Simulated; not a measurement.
# The gap of BiPO4 (P2_1/m): a ladder of methods and an error budget, part 2 of 2

The study climbs from cheap functionals to G0W0 on BiPO4 (P2_1/m) and then asks what each convergence step is worth.

Density functionals, hybrids, G0W0, plane waves, PAW. Known limits of the many-body steps: not at the basis limit; no spin-orbit coupling.

So far. Step 5 (HSE06+SOC): The gap stands −0.64 eV against HSE06. Step 6 (G0W0, 4×4×4 mesh, 542 empty bands, screening to 130 eV …): The gap on the mesh goes from 4.51 eV to 5.71 eV, a correction of +1.20 eV. Between the two edge states, bare exchange in place of the xc potential would open the gap by 7.83 eV, and correlation takes back 6.64 eV.

In doubt: masses and optical values from hybrid runs of this build are listed as unsure (step 9), which bears on the screening that GW takes from such a start.

## (7) G0W0, 4×4×4 mesh, 1114 empty bands, screening to 210 eV, hard PAW files

Level of this step: G0W0 on r2SCAN, plane waves, PAW.

Bands and screening cutoff are moved together, since each hides the error of the other.

input.yaml

```yaml
crystal:
  lattice:
    - [4.709, 0.0, 0.0]
    - [0.0, 7.073, 0.0]
    - [-0.5294454425, 0.0, 4.8421409029]
  atoms:
    - { symbol: Bi, position: [0.1651386475, 0.75, 0.1373473353] }
    - { symbol: Bi, position: [0.8348613525, 0.25, 0.8626526647] }
    - { symbol: P, position: [0.3076936841, 0.25, 0.3743770465] }
    - { symbol: P, position: [0.6923063159, 0.75, 0.6256229535] }
    - { symbol: O, position: [0.2364312772, 0.25, 0.6771670798] }
    - { symbol: O, position: [0.7635687228, 0.75, 0.3228329202] }
    - { symbol: O, position: [0.3654192407, 0.75, 0.6056673869] }
    - { symbol: O, position: [0.6345807593, 0.25, 0.3943326131] }
    - { symbol: O, position: [0.175100341, 0.4203599195, 0.2096468278] }
    - { symbol: O, position: [0.824899659, 0.9203599195, 0.7903531722] }
    - { symbol: O, position: [0.824899659, 0.5796400805, 0.7903531722] }
    - { symbol: O, position: [0.175100341, 0.0796400805, 0.2096468278] }
kpoints:
  mp_grid: { grid: [4, 4, 4] }
hamiltonian:
  xc: r2scan
  pseudopotentials: { kind: paw, source: dft }
scf:
  occupations: { method: fixed }
gw:
  n_empty_bands: 1114
  ecut_chi: 210.0
  qp_bands: [v4, c4]
  qp_kpoints: band_edges
  screening: { model: contour_deformation }
```

Command:

```console
> dft run input.yaml --threads 16 --pin off --max-ram 82944MiB --backend cuda --events-out ev --progress --plain --runs-dir out --devices 1 --max-vram 78GiB
```

Numbers of over 12 decimals in the logs are rounded to 6 here.

Output:

```text
GPUs: using 1 of 1 available (devices: 1).
[...]
Crystal: 12 atoms, lattice volume = 161.276 Å³
Basis set: ecut = 1050 eV, 12457 PW (Γ), exchange–correlation on 240×360×240 points (64 copies of the dense FFT grid, shifted against one another)
Bands: 64, of which v1, the nominal top of the filled ones, is band 52 counted from 1 (51 counted from 0)
Symmetry: 4 space group operations
[...]
k-points: 30 of 64
[...]
SCF iter   1: F=—  HF=-38245.612830 eV  |F-HF|=—  |Δ(HF+E_count)|=         —  Δρ=1.01e-1  dr2=1.42e1  dr2_τ=5.44e0  ethr=3.10e-3  ⟨swp⟩=4.8  Hψ=7439  notcnv=0  defer=284
[...]
SCF iter   9: F=-38242.501020 eV  HF=-38242.501020 eV  |F-HF|=1.09e-8  |Δ(HF+E_count)|=   5.77e-7  Δρ=6.43e-6  dr2=6.34e-8  dr2_τ=1.42e-8  ethr=9.62e-11  ⟨swp⟩=13.0  Hψ=10125  notcnv=0
SCF 1 converged in 9 iterations: F = -38242.501020 eV  dr2 = 6.34e-8
[...]
SCF converged after 9 iterations
[...]
22    56     13.2729   -11.2738    -3.9492   -15.9328  0.8242    13.9872    13.9827  root
    23    49      6.0113   -24.3384     2.7038   -20.7480  0.7913     5.1166     5.1247  root
    23    50      6.0147   -26.4077     4.2893   -21.1458  0.7697     5.0299     5.0420  root
    23    51      6.3659   -26.5341     4.2794   -21.2937  0.7690     5.3931     5.4049  root
    23    52      6.5373   -26.8035     4.3207   -21.5114  0.7712     5.5543     5.5659  root
    23    53     12.3005   -11.0871    -3.7541   -15.5291  0.8287    12.9923    12.9885  root
    23    54     12.5665   -11.2969    -3.7391   -15.7456  0.8252    13.2804    13.2761  root
    23    55     12.8559   -11.6286    -3.8410   -16.1693  0.8256    13.5597    13.5556  root
    23    56     13.0993   -11.1995    -3.9111   -15.8156  0.8256    13.8086    13.8043  root
    24    49      6.0480   -25.6554     3.8489   -20.8498  0.7759     5.0803     5.0914  root
    24    50      6.0830   -26.3071     4.1280   -21.2295  0.7704     5.1220     5.1334  root
    24    51      6.3915   -26.1609     3.9721   -21.2458  0.7739     5.4379     5.4486  root
    24    52      6.5414   -26.3198     3.8039   -21.6180  0.7764     5.6342     5.6434  root
    24    53     11.5247   -10.1890    -3.7079   -14.4919  0.8376    12.1223    12.1197  root
    24    54     11.9536   -10.9052    -3.8083   -15.3775  0.8329    12.6211    12.6177  root
    24    55     12.8219   -11.0272    -3.9652   -15.6678  0.8303    13.5010    13.4973  root
    24    56     13.3053   -11.0159    -3.9742   -15.6927  0.8254    14.0122    14.0078  root
    25    49      6.0243   -26.0691     4.0025   -21.1158  0.7723     5.0622     5.0735  root
    25    50      6.0975   -25.3360     3.5687   -20.8376  0.7791     5.1578     5.1679  root
    25    51      6.3082   -26.3328     4.2085   -21.1439  0.7714     5.3157     5.3278  root
    25    52      6.5419   -26.1430     3.7647   -21.4759  0.7767     5.6302     5.6396  root
    25    53     11.9591   -10.7907    -3.6987   -15.1264  0.8330    12.5991    12.5960  root
    25    54     12.0449   -10.7619    -3.7554   -15.1744  0.8320    12.7053    12.7019  root
    25    55     12.8336   -11.1720    -3.9184   -15.7802  0.8289    13.5274    13.5234  root
[...]
29    49      6.3452   -26.4151     4.2263   -21.2075  0.7720     5.3520     5.3639  root
    29    50      6.3452   -26.4151     4.2263   -21.2075  0.7720     5.3520     5.3639  root
    29    51      6.3873   -25.1724     3.0932   -21.2097  0.7866     5.5099     5.5178  root
    29    52      6.3873   -25.1724     3.0932   -21.2097  0.7866     5.5099     5.5178  root
    29    53     12.3413   -10.8116    -3.7314   -15.1911  0.8318    12.9926    12.9893  root
    29    54     12.3413   -10.8116    -3.7314   -15.1911  0.8318    12.9926    12.9893  root
    29    55     12.7259   -11.3286    -3.8748   -15.9249  0.8262    13.4519    13.4474  root
    29    56     12.7259   -11.3286    -3.8748   -15.9249  0.8262    13.4519    13.4474  root
```

Elapsed: 4.7 min, on 1 × NVIDIA GB200 (shared by 2 runs) with 16 threads of Arm Neoverse V2, shared host; peak memory 17 GiB; 15 min of CPU time.

This step gave:

```
bands summed                                 : 1166
RPA ε∞ on this mesh (eigenvalues)            : 3.350, 3.463, 3.758
plane waves in the screening matrix          : 1121
q-points in the mesh                         : 64
G0W0 gap on the mesh                         : 5.869 eV
k of the valence top                         : 0, -0.5, -0.5
k of the conduction bottom                   : 0, 0, -0.5
starting gap on the mesh                     : 4.513 eV
Z at the valence top                         : 0.7906
Z at the conduction bottom                   : 0.8418
least direct G0W0 gap on the computed points : 6.166 eV
```

Against the run with 4×4×4 mesh, 542 empty bands, screening to 130 eV, hard PAW files, the gap moves by +0.16 eV.

Limits: finite bands, cutoff and mesh; no spin-orbit coupling. v1 is the top filled band, c1 the lowest empty one. The levels before and after the correction (eV, zero at the valence-band top of each column):

```csv
,conduction bottom,valence top
Kohn-Sham,4.51,0.00
G0W0,5.87,0.00
```

```csv
,level,occupation,energy (eV)
Kohn-Sham,(0 0 -0.5) v3,2,-0.522
Kohn-Sham,(0 0 -0.5) v2,2,-0.383
Kohn-Sham,(0 0 -0.5) v1,2,-0.265
Kohn-Sham,(0 0 -0.5) c1,0,4.513
Kohn-Sham,(0 0 -0.5) c2,0,5.299
Kohn-Sham,(0 0 -0.5) c3,0,5.984
Kohn-Sham,(0 -0.5 -0.5) v3,2,-0.631
Kohn-Sham,(0 -0.5 -0.5) v2-v1,2,0.000
Kohn-Sham,(0 -0.5 -0.5) c1-c2,0,5.027
Kohn-Sham,(0 -0.5 -0.5) c3,0,5.843
G0W0,(0 0 -0.5) v3,2,-0.680
G0W0,(0 0 -0.5) v2,2,-0.399
G0W0,(0 0 -0.5) v1,2,-0.296
G0W0,(0 0 -0.5) c1,0,5.869
G0W0,(0 0 -0.5) c2,0,6.748
G0W0,(0 0 -0.5) c3,0,7.462
G0W0,(0 -0.5 -0.5) v3,2,-0.789
G0W0,(0 -0.5 -0.5) v2-v1,2,0.000
G0W0,(0 -0.5 -0.5) c1-c2,0,6.472
G0W0,(0 -0.5 -0.5) c3,0,7.307
```

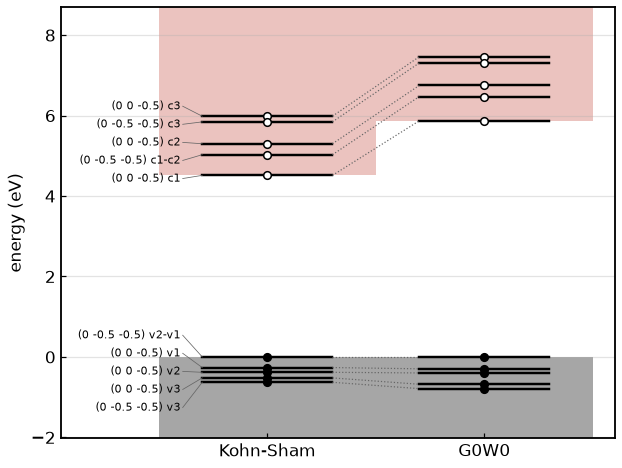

Levels before and after the correction. Shaded: valence and conduction bands. Filled marks are occupied levels, open marks empty ones.

The parts of the quasiparticle energy at the two band edges (eV; QP = start + Σx + Σc − Vxc):

```csv
run,edge,start,Σx,Σc,Vxc,Z,QP
594 bands,valence top,6.84,-25.03,3.08,-21.40,0.79,6.29
594 bands,conduction bottom,11.35,-9.87,-3.56,-14.08,0.84,12.00
1166 bands,valence top,6.84,-25.03,2.81,-21.40,0.79,6.02
1166 bands,conduction bottom,11.35,-9.87,-3.67,-14.08,0.84,11.88
```

## (8) G0W0@r2SCAN, 6×4×6 mesh, 542 empty bands, screening to 130 eV, hard PAW files

Only the mesh changes. It samples the long-range screening, which converges on its own terms. Bands and cutoff differ from the step before, so it is read against an earlier run that matches them.

input.yaml, as its differences from that of step 7:

```diff
@@ -19,3 +19,3 @@
 kpoints:
-  mp_grid: { grid: [4, 4, 4] }
+  mp_grid: { grid: [6, 4, 6] }
 hamiltonian:
@@ -26,4 +26,4 @@
 gw:
-  n_empty_bands: 1114
-  ecut_chi: 210.0
+  n_empty_bands: 542
+  ecut_chi: 130.0
   qp_bands: [v4, c4]
```

Output:

```text
GPUs: using 1 of 1 available (devices: 1).
[...]
Crystal: 12 atoms, lattice volume = 161.276 Å³
Basis set: ecut = 1050 eV, 12457 PW (Γ), exchange–correlation on 240×360×240 points (64 copies of the dense FFT grid, shifted against one another)
Bands: 64, of which v1, the nominal top of the filled ones, is band 52 counted from 1 (51 counted from 0)
Symmetry: 4 space group operations
[...]
k-points: 60 of 144
[...]
53    54     11.9661   -10.8066    -3.6376   -15.2329  0.8346    12.7597    12.7548  root
    53    55     12.8466   -11.1618    -3.7910   -15.7878  0.8303    13.6875    13.6816  root
[...]
59    53     12.3413   -10.8127    -3.5883   -15.1911  0.8329    13.1363    13.1314  root
    59    54     12.3413   -10.8127    -3.5883   -15.1911  0.8329    13.1363    13.1314  root
    59    55     12.7259   -11.3343    -3.7134   -15.9249  0.8274    13.6098    13.6031  root
    59    56     12.7259   -11.3343    -3.7134   -15.9249  0.8274    13.6098    13.6031  root
[key lines of the parts left out:]
SCF converged after 9 iterations
```

Run time: 7.5 min. Hardware: 1 × NVIDIA GB200 (shared by 2 runs) with 16 threads; peak memory 13 GiB.

This step gave:

| Quantity | Value |
| --- | --- |
| bands summed | 594 |
| RPA ε∞ on this mesh (eigenvalues) | 3.361, 3.484, 3.771 |
| plane waves in the screening matrix | 543 |
| G0W0 gap on the mesh | 5.701 eV |
| k of the valence top | 0, -0.5, -0.5 |
| k of the conduction bottom | 0, 0, -0.5 |
| starting gap on the mesh | 4.513 eV |
| least direct G0W0 gap on the computed points | 6.007 eV |

Against the run with 4×4×4 mesh, 542 empty bands, screening to 130 eV, hard PAW files, the gap moves by −0.008 eV.

## (9) G0W0@HSE06, 4×4×4 mesh, 1114 empty bands, screening to 210 eV, hard PAW files

One-shot GW remembers its start. Another functional's orbitals and levels show by how much. Bands and cutoff differ from the step before, so it is read against an earlier run that matches them.

This step: G0W0 on HSE06, plane waves, PAW.

input.yaml, as its differences from that of step 8:

```diff
@@ -19,5 +19,5 @@
 kpoints:
-  mp_grid: { grid: [6, 4, 6] }
+  mp_grid: { grid: [4, 4, 4] }
 hamiltonian:
-  xc: r2scan
+  xc: hse06
   pseudopotentials: { kind: paw, source: dft }
@@ -26,4 +26,4 @@
 gw:
-  n_empty_bands: 542
-  ecut_chi: 130.0
+  n_empty_bands: 1114
+  ecut_chi: 210.0
   qp_bands: [v4, c4]
```

Output:

```text
GPUs: using 1 of 1 available (devices: 1).
[...]
Crystal: 12 atoms, lattice volume = 161.276 Å³
Basis set: ecut = 930 eV, 10371 PW (Γ)
Bands: 64, of which v1, the nominal top of the filled ones, is band 52 counted from 1 (51 counted from 0)
Symmetry: 4 space group operations
[...]
k-points: 30 of 64
[...]
22    53     12.1498   -10.3380    -3.6243   -14.4590  0.8484    12.6479    12.6464  root
    22    54     12.2253   -10.2871    -3.7054   -14.5070  0.8482    12.7415    12.7399  root
    22    55     13.5300   -11.0334    -3.8447   -15.4469  0.8397    14.1011    14.0989  root
[...]
29    53     12.5792   -10.5182    -3.6605   -14.6939  0.8468    13.0961    13.0945  root
    29    54     12.5792   -10.5182    -3.6605   -14.6939  0.8468    13.0961    13.0945  root
    29    55     12.9871   -11.0733    -3.7684   -15.4144  0.8414    13.5620    13.5598  root
    29    56     12.9871   -11.0733    -3.7684   -15.4144  0.8414    13.5620    13.5598  root
```

Run time: 11 min. Hardware: 1 × NVIDIA GB200 (shared by 2 runs) with 16 threads; peak memory 15 GiB; 23 min of CPU time.

Numbers from this step:

```
bands summed                                 : 1166
RPA ε∞ on this mesh (eigenvalues)            : 3.061, 3.163, 3.418
plane waves in the screening matrix          : 1121
G0W0 gap on the mesh                         : 6.223 eV
k of the valence top                         : 0, -0.5, -0.5
k of the conduction bottom                   : 0, 0, -0.5
starting gap on the mesh                     : 5.259 eV
least direct G0W0 gap on the computed points : 6.534 eV
```

Against the run with 4×4×4 mesh, 1114 empty bands, screening to 210 eV, hard PAW files on r2SCAN, the gap moves by +0.35 eV, while the start moved by +0.75 eV.

## (10) The ladder

Times are wall times on 1 × NVIDIA GB200 (shared by 2 runs) with 16 threads of Arm Neoverse V2, shared host, good to a factor of about two. G0W0 rows are gaps on the mesh, lowered by the amount that the mesh misses the start's edges, a rough step that assumes the same correction there.

```csv
level,gap (eV),least direct gap (eV),time
r2SCAN,4.50,4.77,2.7 s
r2SCAN+SOC,3.86,3.98,7 s
HSE06,5.25,5.55,8.8 s
HSE06+SOC,4.61,4.75,34 s
"G0W0@r2SCAN (542 empty bands, hard PAW)",5.70,-,2.7 min
"G0W0@r2SCAN (1114 empty bands, hard PAW)",5.86,-,4.7 min
"G0W0@r2SCAN (542 empty bands, 6×4×6, hard PAW)",5.69,-,7.5 min
"G0W0@HSE06 (1114 empty bands, hard PAW)",6.21,-,11 min
```

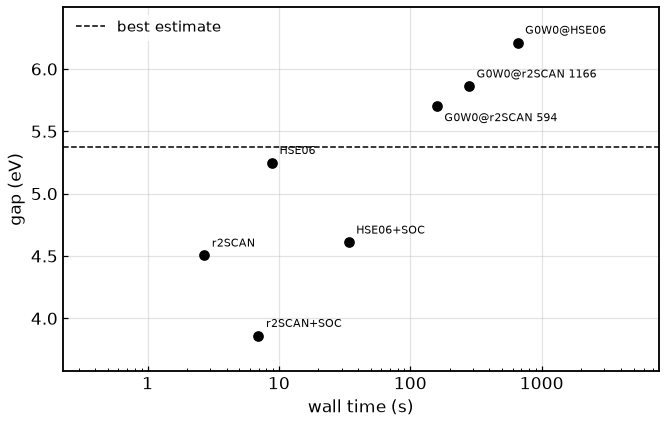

Result against wall time.

## (11) Adding up the best estimate

```csv
term,eV,running total (eV)
"G0W0 on the mesh, top rung",5.869,5.869
"to the limit, by a line in one over the bands through the two top rungs",+0.166,6.036
"band edges off the mesh (read on other files, so rough)",−0.009,6.026
shift on 6×4×6 less that on 4×4×4,−0.008,6.018
"spin-orbit change, from r2SCAN",−0.645,5.374
```

Changes that are not added in, each against a run with equal bands and cutoff:

```csv
change,eV
start HSE06,+0.35
```

## (12) Results

| Quantity | Value |
| --- | --- |
| r2SCAN gap | 4.50 eV, indirect |
| HSE06 | 5.25 eV |
| G0W0, top rung on the mesh | 5.87 eV |
| best estimate, G0W0@r2SCAN with spin-orbit change | 5.37 eV |
| GW settings of the top rung | 4×4×4 mesh, 1114 empty bands, screening to 210 eV, hard PAW files |
| known limits | one-shot GW, static lattice |

The best estimate for G0W0@r2SCAN is 5.37 eV, indirect by r2SCAN+SOC, against 3.86 eV at the start (both with spin-orbit coupling). The limit rests on the two highest rungs, unchecked by another pair. Of the changes left open the largest, +0.35 eV, comes from starting at HSE06. Among the functionals HSE06 comes nearest: −0.77 eV from the estimate without its spin-orbit term (6.02 eV). A spin-orbit term this large, taken from DFT and added afterwards, is rough: it also changes the screening and the orbitals that GW builds on. All runs took 27 min, 97 % of it in G0W0.

[Paths, hosts, dates, memory and timing lines, banners, echoed tables and standing remarks are left out of the program output.]

[Logs are printed without paths, hosts, clocks, repeated set-up lines and the standing remarks that a program may print on its own settings, such as how far it seeks lower states.]

[Runs of the session that timed out or met a known fault of the program may be left out.]

[Cells called generated may have been cut or substituted from an entry of the Crystallography Open Database or the Materials Project.]

[Hosts, paths, dates, database ids (printed as entryN), source tags and the programs' standing remarks are cut or masked in the printed files.]
